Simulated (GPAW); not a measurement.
## Cost against accuracy in the optics of PtSe2 (Sudovikovite)

How far do the settings move the optical read-outs of PtSe2 (Sudovikovite)? The cell comes from an older database entry, whose edges can differ from later determinations, mostly by under a per cent.

Calculated with GPAW 26.7.0; DFT, LDA, plane-wave PAW (GPAW data sets), scalar-relativistic, RPA, optical limit.

The database entry behind the starting cell has ideal inner coordinates that were not refined, so it need not match the best structure at ambient conditions.

## 1. The structure

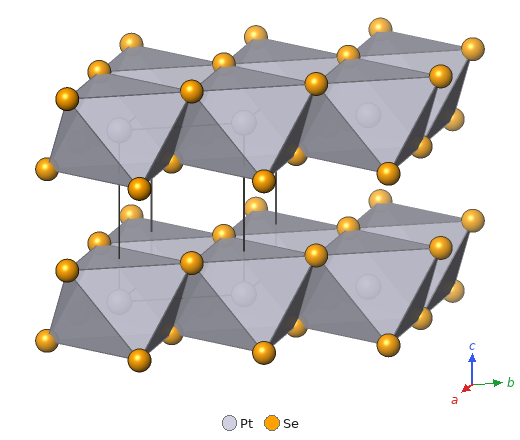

The starting structure, seen slightly off an axis (platinum light grey, selenium orange). 1×2×1 cells are drawn. Some periodic images of atoms are drawn too.

Structure file:

```
Pt Se
1.0
     3.72400    0.00000    0.00000
    -1.86200    3.22508    0.00000
     0.00000    0.00000    5.06200
Pt Se
1 2
Direct
  0.00000 0.00000 0.00000
  0.66667 0.33333 0.75000
  0.33333 0.66667 0.25000
```

## 2. Ground state

First the ground state: is it a metal or has it a gap?

This step: DFT, LDA, plane-wave PAW (GPAW data sets), scalar-relativistic, ground state (GPAW 26.7.0).

gs.py

```python
from ase import Atoms
from ase.dft.bandgap import bandgap
from gpaw import GPAW, PW, FermiDirac

atoms = Atoms(['Pt', 'Se', 'Se'],
              cell=[[3.724000000004, 0.000000000000, 0.000000000000],
                    [-1.862000000002, 3.225078603697, 0.000000000000],
                    [0.000000000000, 0.000000000000, 5.062000000000]],
              scaled_positions=[[0.000000000000, 0.000000000000, 0.000000000000],
                                [0.666666666667, 0.333333333333, 0.750000000000],
                                [0.333333333333, 0.666666666667, 0.250000000000]],
              pbc=[True, True, True])
atoms.calc = GPAW(mode=PW(450), xc='LDA', kpts={'size': (9, 9, 5), 'gamma': True},
                  occupations=FermiDirac(0.05), maxiter=150, txt='gs.txt')
print('energy (eV)', atoms.get_potential_energy())
print('Fermi level (eV)', atoms.calc.get_fermi_level())
print('valence electrons', atoms.calc.get_number_of_electrons())
print('gap (eV)', bandgap(atoms.calc, output=None)[0])
print('direct gap (eV)', bandgap(atoms.calc, direct=True, output=None)[0])
atoms.calc.write('gs.gpw')
```

On the command line:

```
$ OMP_NUM_THREADS=1 python gs.py
```

Numbers of over 12 decimals in the logs are rounded to 6 here.

Output:

```text
__  _  _
 | _ |_)|_||  |
 |__||  | ||/\| - 26.7.0

Versions:
  Python: 3.12.14
  ASE:    3.29.0
  Numpy:  2.5.5
  Scipy:  1.18.1
  Libxc:  7.0.0

Input parameters:
  mode=PW(ecut=450.000000),
  kpts=MonkhorstPack(size=(9, 9, 5), gamma=True),
  maxiter=150,
  occupations=Occupations(name='fermi-dirac', width=0.05, fixmagmom=False),
  xc=XC(name='LDA')

Diagonalizing LCAO Hamiltonian
Converting LCAO to pw mode

[...]
| band index |      eig [eV] | occ [0-2] |
|          0 |       -45.842 |     2.000 |
|        ... |               |           |
|          5 |         0.859 |     2.000 |
|          6 |         1.569 |     2.000 |
[...]
|         18 |        15.332 |     0.000 |
|         19 |        15.332 |     0.000 |

No gap
No difference between direct/indirect transitions

--- standard output ---
energy (eV) -17.421252
Fermi level (eV) 8.057018
valence electrons 28.0
gap (eV) 0.0
direct gap (eV) 0.0
[key lines of the parts left out:]
Converged in 9 steps
Free energy:     -17.424961
dipole moment: (-6.436203, -11.147830, -17.497346)  # |e|*Ang
```

Wall time 20 s (1 thread of Arm Neoverse V1, shared host); peak memory 0.16 GiB.

This step gave:

| Quantity | Value |
| --- | --- |
| energy | -17.42 eV |
| Fermi energy | 8.057 eV |
| electrons | 28 |

There are states at the Fermi level within the smearing, so the occupations stay smeared and the carriers get a Drude term.

## 3. Bands for the response

At the fixed density, many empty bands are solved on the mesh of the response, since the spectrum sums over them.

This step: DFT, LDA, plane-wave PAW (GPAW data sets), scalar-relativistic, bands at fixed density (GPAW 26.7.0).

nscf.py

```python
from ase.dft.bandgap import bandgap
from gpaw import GPAW, FermiDirac

calc = GPAW('gs.gpw').fixed_density(kpts={'size': (18, 18, 12), 'gamma': True}, nbands=51, convergence={'bands': 45},
                                    occupations=FermiDirac(0.05), txt='nscf.txt')
print('gap (eV)', bandgap(calc, output=None)[0])
print('direct gap (eV)', bandgap(calc, direct=True, output=None)[0])
print('top band over the Fermi level (eV)', min(calc.get_eigenvalues(kpt=k)[44] for k in range(len(calc.get_ibz_k_points()))) - calc.get_fermi_level())
calc.write('full.gpw', mode='all')
```

On the command line:

```
$ OMP_NUM_THREADS=1 python nscf.py
```

Output:

```text
Diagonalizing LCAO Hamiltonian
Converting LCAO to pw mode
convergence criteria:
- Maximum integral of absolute [eigenst]ate change: 4e-08 eV^2 / valence electron
maximum number of iterations: 150

SCF iterations
|iter     |      energy | eigst |  dens |
|iter:   1||             | +3.43 |       |
|iter:   2||             | +2.11 |       |
|iter:   3||             | +1.11 |       |
[...]
|iter:  12||             | -6.66 |       |
|iter:  13||             | -7.24 |       |
|iter:  14||             | -7.74c|       |
SCF steps: 14
  __  _  _
 | _ |_)|_||  |
 |__||  | ||/\| - 26.7.0

Versions:
  Python: 3.12.14
  ASE:    3.29.0
  Numpy:  2.5.5
  Scipy:  1.18.1
  Libxc:  7.0.0

Input parameters:
  mode=PW(ecut=450.000000),
  convergence={'bands': 45},
  gpts=array([20, 20, 25]),
  kpts=MonkhorstPack(size=(18, 18, 12), gamma=True),
  maxiter=150,
  nbands=51,
  occupations=Occupations(name='fermi-dirac', width=0.05, fixmagmom=False),
  parallel={},
  xc=XC(name='LDA')

--- standard output ---
gap (eV) 0.0
direct gap (eV) 0.0
top band over the Fermi level (eV) 28.062069
```

Wall time 9 min (1 thread); peak memory 0.7 GiB.

## 4. Dielectric function, RPA

Transitions between filled and empty bands, summed over the zone, give the optical response, so mesh, band count and broadening shape it.

The induced potential is part of this response.

This step: DFT, LDA, plane-wave PAW (GPAW data sets), scalar-relativistic, RPA, optical limit (GPAW 26.7.0).

df.py

```python
from gpaw.response.df import DielectricFunction

df = DielectricFunction('full.gpw', frequencies={'type': 'nonlinear', 'domega0': 0.03, 'omega2': 8},
                        ecut=50,
                        eta=0.1,
                        nbands=45,
                        rate=0.2,
                        txt='df.txt')
for direction in ['x', 'z']:
    df.get_dielectric_function(xc='RPA', direction=direction, filename=f'df_{direction}.csv')
```

On the command line:

```
$ OMP_NUM_THREADS=1 python df.py
```

Output:

```text
Using integrator: PointIntegrator
NonLinearFrequencyDescriptor(from 0.000 to 87.150 eV, 528 points)
Nonperiodic BCs:  [False False False]
Using integrator: PointIntegrator
NonLinearFrequencyDescriptor(from 0.000 to 87.150 eV, 528 points)
Nonperiodic BCs:  [False False False]
Using integrator: PointIntegrator

Calculating chi0 body with:
    Ground state adapter containing:
    Number of spins: 1
    Number of kpoints: 3888
    Number of irreducible kpoints: 394
    Number of completely occupied states: 13
    Number of partially occupied states: 16

[...]
Integral kind: spectral function wings

Calculating drude chi0 with:
    Number of frequency points:528
    Plasma frequency decay rate: 0.2 eV

    Ground state adapter containing:
    Number of spins: 1
    Number of kpoints: 3888
    Number of irreducible kpoints: 394
    Number of completely occupied states: 13
    Number of partially occupied states: 16

Symmetries of q_c:
    Direct symmetries (Uq -> q): 12
    Indirect symmetries (TUq -> q): 0
In total 12 allowed symmetries.

394 groups of equivalent kpoints. 89.866255% reduction.

Integral kind: intraband
Plasma frequency:
[[2.61+0.j 0.  +0.j 0.  +0.j]
 [0.  +0.j 2.61+0.j 0.  +0.j]
 [0.  +0.j 0.  +0.j 2.56+0.j]]
```

Run time: 86 s. Hardware: 1 thread; peak memory 0.34 GiB.

This step gave:

```
main peak of the optical conductivity above 1 eV, first axis : 2.616 eV
```

The Im ε has structure finer than the step of the table below, so its rows give means over 1 eV, whole bins alone (the curve runs from 0.619 to 15.0 eV). Peaks (eV: height): E ∥ x 1.2: 39.0; E ∥ z 1.1: 22.8, 2.7: 15.5, 5.0: 6.43.

The Im ε by photon energy; means over each step:

| photon energy (eV) | E ∥ x | E ∥ z |
| --- | --- | --- |
| 2 | 22.7 | 11.4 |
| 3 | 15.3 | 11.8 |
| 4 | 6.69 | 4.37 |
| 5 | 5.23 | 5.29 |
| 6 | 6.38 | 4.57 |
| 7 | 6.75 | 3.69 |
| 8 | 4.69 | 2.85 |
| 9 | 2.45 | 3.16 |
| 10 | 2.28 | 2.88 |
| 11 | 2.71 | 3.18 |
| 12 | 2.75 | 2.86 |
| 13 | 2.02 | 2.40 |
| 14 | 1.49 | 1.85 |

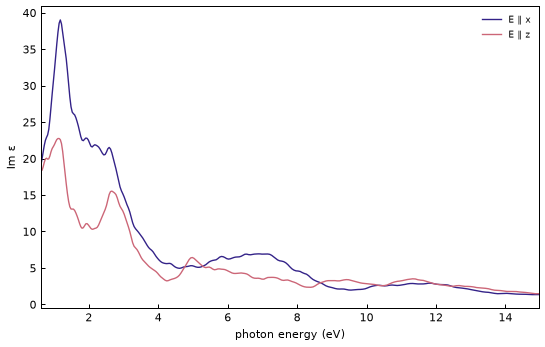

Im ε against photon energy.

## 5. ALDA kernel

The adiabatic LDA kernel adds short-range exchange and correlation to the response; in crystals it binds no excitons.

This step: DFT, LDA, plane-wave PAW (GPAW data sets), scalar-relativistic, linear-response TDDFT with the ALDA kernel, optical limit (GPAW 26.7.0).

Changes to df.py since step 4:

```diff
@@ -8,3 +8,3 @@
                         txt='df.txt')
-for direction in ['x', 'z']:
-    df.get_dielectric_function(xc='RPA', direction=direction, filename=f'df_{direction}.csv')
+for direction in ['x']:
+    df.get_dielectric_function(xc='ALDA', direction=direction, filename=f'df_{direction}.csv')
```

On the command line:

```
$ OMP_NUM_THREADS=1 python df.py
```

Output:

```text
Using integrator: PointIntegrator
NonLinearFrequencyDescriptor(from 0.000 to 87.150 eV, 528 points)
Nonperiodic BCs:  [False False False]
Using integrator: PointIntegrator
NonLinearFrequencyDescriptor(from 0.000 to 87.150 eV, 528 points)
Nonperiodic BCs:  [False False False]
Using integrator: PointIntegrator

Calculating chi0 body with:
    Ground state adapter containing:
    Number of spins: 1
    Number of kpoints: 3888
    Number of irreducible kpoints: 394
    Number of completely occupied states: 13
    Number of partially occupied states: 16

[...]
Integral kind: spectral function wings

Calculating drude chi0 with:
    Number of frequency points:528
    Plasma frequency decay rate: 0.2 eV

    Ground state adapter containing:
    Number of spins: 1
    Number of kpoints: 3888
    Number of irreducible kpoints: 394
    Number of completely occupied states: 13
    Number of partially occupied states: 16

Symmetries of q_c:
    Direct symmetries (Uq -> q): 12
    Indirect symmetries (TUq -> q): 0
In total 12 allowed symmetries.

394 groups of equivalent kpoints. 89.866255% reduction.

Integral kind: intraband
Plasma frequency:
[[2.61+0.j 0.  +0.j 0.  +0.j]
 [0.  +0.j 2.61+0.j 0.  +0.j]
 [0.  +0.j 0.  +0.j 2.56+0.j]]
```

Elapsed: 93 s, on 1 thread; peak memory 0.78 GiB.

Read-outs, printed or worked out from the files:

- main peak of the optical conductivity above 1 eV, first axis: 2.603 eV

The Im ε has structure finer than the step of the table below, so its rows give means over 1 eV, whole bins alone (the curve runs from 0.619 to 15.0 eV). Peaks (eV: height): base run 1.2: 39.0; ALDA kernel 1.2: 40.9.

The runs together. The Im ε by photon energy; means over each step:

| photon energy (eV) | base run | ALDA kernel |
| --- | --- | --- |
| 2 | 22.7 | 23.9 |
| 3 | 15.3 | 15.6 |
| 4 | 6.69 | 6.68 |
| 5 | 5.23 | 5.30 |
| 6 | 6.38 | 6.51 |
| 7 | 6.75 | 6.78 |
| 8 | 4.69 | 4.63 |
| 9 | 2.45 | 2.47 |
| 10 | 2.28 | 2.38 |
| 11 | 2.71 | 2.87 |
| 12 | 2.75 | 2.85 |
| 13 | 2.02 | 2.03 |
| 14 | 1.49 | 1.51 |

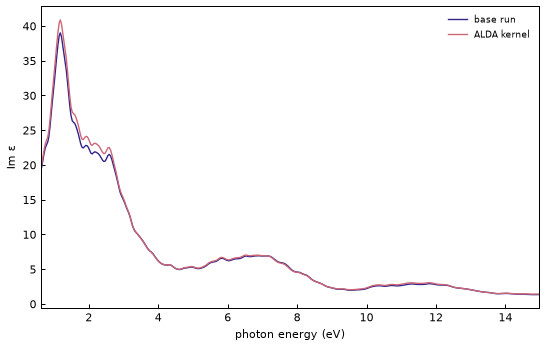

Im ε against photon energy.

The conductivity's main peak above 1 eV goes from 2.62 to 2.60 eV, at about the same cost with the bands' step included (this step alone took 93 s, against 86 s). The two runs hold different numbers of directions, so their times don't compare closely.

## 6. One more variant

In this try the input is made faulty on purpose, to show what that does.

This step: DFT, LDA, plane-wave PAW (GPAW data sets), scalar-relativistic, RPA, optical limit (GPAW 26.7.0).

df.py

```python
from gpaw.response.df import DielectricFunction

df = DielectricFunction('full.gpw', frequencies={'type': 'nonlinear', 'domega0': 0.03, 'omega2': 8},
                        ecut=1,
                        eta=0.1,
                        nbands=45,
                        rate=0.2,
                        txt='df.txt')
for direction in ['x']:
    df.get_dielectric_function(xc='RPA', direction=direction, filename=f'df_{direction}.csv')
```

On the command line:

```
$ OMP_NUM_THREADS=1 python df.py
```

Output:

```text
Using integrator: PointIntegrator
NonLinearFrequencyDescriptor(from 0.000 to 87.150 eV, 528 points)
Nonperiodic BCs:  [False False False]
Using integrator: PointIntegrator
NonLinearFrequencyDescriptor(from 0.000 to 87.150 eV, 528 points)
Nonperiodic BCs:  [False False False]
Using integrator: PointIntegrator

Calculating chi0 body with:
    Ground state adapter containing:
    Number of spins: 1
    Number of kpoints: 3888
    Number of irreducible kpoints: 394
    Number of completely occupied states: 13
    Number of partially occupied states: 16

    Linear response parametrization:
    q_c: [0.0, 0.0, 0.0]
    Number of frequency points: 528
    Planewave cutoff: 1.0
    Number of bands: 45
    Number of planewaves: 1
    Broadening (eta): 0.1

Integrating chi0 body.

Symmetries of q_c:
    Direct symmetries (Uq -> q): 12
    Indirect symmetries (TUq -> q): 0
In total 12 allowed symmetries.

394 groups of equivalent kpoints. 89.866255% reduction.

Integral kind: spectral function

Calculating chi0 optical extensions with:
    Ground state adapter containing:
    Number of spins: 1
    Number of kpoints: 3888
    Number of irreducible kpoints: 394
    Number of completely occupied states: 13
    Number of partially occupied states: 16

    Linear response parametrization:
    Number of frequency points: 528
    Planewave cutoff: 1.0
    Number of bands: 45
    Number of planewaves: 1
    Broadening (eta): 0.1
Integrating chi0 head and wings.

Symmetries of q_c:
    Direct symmetries (Uq -> q): 12
    Indirect symmetries (TUq -> q): 0
In total 12 allowed symmetries.

394 groups of equivalent kpoints. 89.866255% reduction.

Integral kind: spectral function wings

Calculating drude chi0 with:
    Number of frequency points:528
    Plasma frequency decay rate: 0.2 eV

    Ground state adapter containing:
    Number of spins: 1
    Number of kpoints: 3888
    Number of irreducible kpoints: 394
    Number of completely occupied states: 13
    Number of partially occupied states: 16

Symmetries of q_c:
    Direct symmetries (Uq -> q): 12
    Indirect symmetries (TUq -> q): 0
In total 12 allowed symmetries.

394 groups of equivalent kpoints. 89.866255% reduction.

Integral kind: intraband
Plasma frequency:
[[2.61+0.j 0.  +0.j 0.  +0.j]
 [0.  +0.j 2.61+0.j 0.  +0.j]
 [0.  +0.j 0.  +0.j 2.56+0.j]]
```

Run time: 82 s. Hardware: 1 thread; peak memory 0.28 GiB.

The run finished. A setting was moved off its sound value on purpose, so it serves as a test and not as the result.

The fault put into the input: a local-field cutoff so low that hardly any G vector is left.

The base run's input doesn't have this fault.

The conductivity's main peak above 1 eV goes from 2.62 to 2.60 eV, at about the same cost with the bands' step included (this step alone took 82 s, against 86 s).

The Im ε has structure finer than the step of the table below, so its rows give means over 1 eV, whole bins alone (the curve runs from 0.619 to 15.0 eV). Peaks (eV: height): sound run 1.2: 39.0; this run 1.2: 42.2.

The runs together. Table of Im ε by photon energy; means over each step:

| photon energy (eV) | sound run | this run |
| --- | --- | --- |
| 2 | 22.7 | 24.8 |
| 3 | 15.3 | 15.9 |
| 4 | 6.69 | 6.69 |
| 5 | 5.23 | 5.32 |
| 6 | 6.38 | 6.59 |
| 7 | 6.75 | 6.80 |
| 8 | 4.69 | 4.84 |
| 9 | 2.45 | 2.76 |
| 10 | 2.28 | 2.84 |
| 11 | 2.71 | 3.47 |
| 12 | 2.75 | 3.29 |
| 13 | 2.02 | 2.28 |
| 14 | 1.49 | 1.83 |

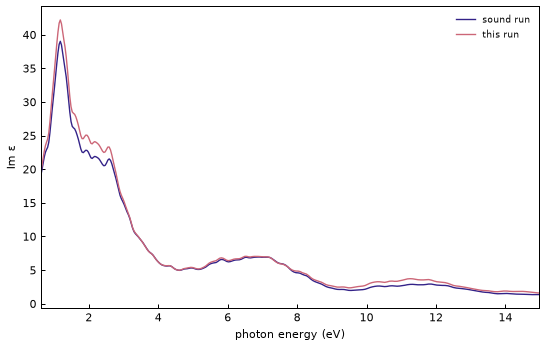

Im ε, plotted against photon energy.

## 7. Local-field cutoff, 20 eV

The size of the dielectric matrix is changed.

df.py

```python
from gpaw.response.df import DielectricFunction

df = DielectricFunction('full.gpw', frequencies={'type': 'nonlinear', 'domega0': 0.03, 'omega2': 8},
                        ecut=20,
                        eta=0.1,
                        nbands=45,
                        rate=0.2,
                        txt='df.txt')
for direction in ['z']:
    df.get_dielectric_function(xc='RPA', direction=direction, filename=f'df_{direction}.csv')
```

On the command line:

```
$ OMP_NUM_THREADS=1 python df.py
```

Output:

```text
Using integrator: PointIntegrator
NonLinearFrequencyDescriptor(from 0.000 to 87.150 eV, 528 points)
Nonperiodic BCs:  [False False False]
Using integrator: PointIntegrator
NonLinearFrequencyDescriptor(from 0.000 to 87.150 eV, 528 points)
Nonperiodic BCs:  [False False False]
Using integrator: PointIntegrator

Calculating chi0 body with:
    Ground state adapter containing:
    Number of spins: 1
    Number of kpoints: 3888
    Number of irreducible kpoints: 394
    Number of completely occupied states: 13
    Number of partially occupied states: 16

[...]
Integral kind: spectral function wings

Calculating drude chi0 with:
    Number of frequency points:528
    Plasma frequency decay rate: 0.2 eV

    Ground state adapter containing:
    Number of spins: 1
    Number of kpoints: 3888
    Number of irreducible kpoints: 394
    Number of completely occupied states: 13
    Number of partially occupied states: 16

Symmetries of q_c:
    Direct symmetries (Uq -> q): 12
    Indirect symmetries (TUq -> q): 0
In total 12 allowed symmetries.

394 groups of equivalent kpoints. 89.866255% reduction.

Integral kind: intraband
Plasma frequency:
[[2.61+0.j 0.  +0.j 0.  +0.j]
 [0.  +0.j 2.61+0.j 0.  +0.j]
 [0.  +0.j 0.  +0.j 2.56+0.j]]
```

The job ended after 83 s (1 thread; peak memory 0.28 GiB).

Read-outs, printed or worked out from the files:

- main peak of the conductivity above 1 eV, E along z: 11.29 eV

The local-field cutoff is low, so local fields may not be converged.

[end of part 1 of 2]

[Machine, clock and banner lines and Python warnings are left out of the logs.]

[Logs are printed without paths, hosts, clocks, repeated set-up lines and the standing remarks that a program may print on its own settings, such as how far it seeks lower states.]

[Hosts, paths, dates, database ids (printed as entryN), source tags and the programs' standing remarks are cut or masked in the printed files.]
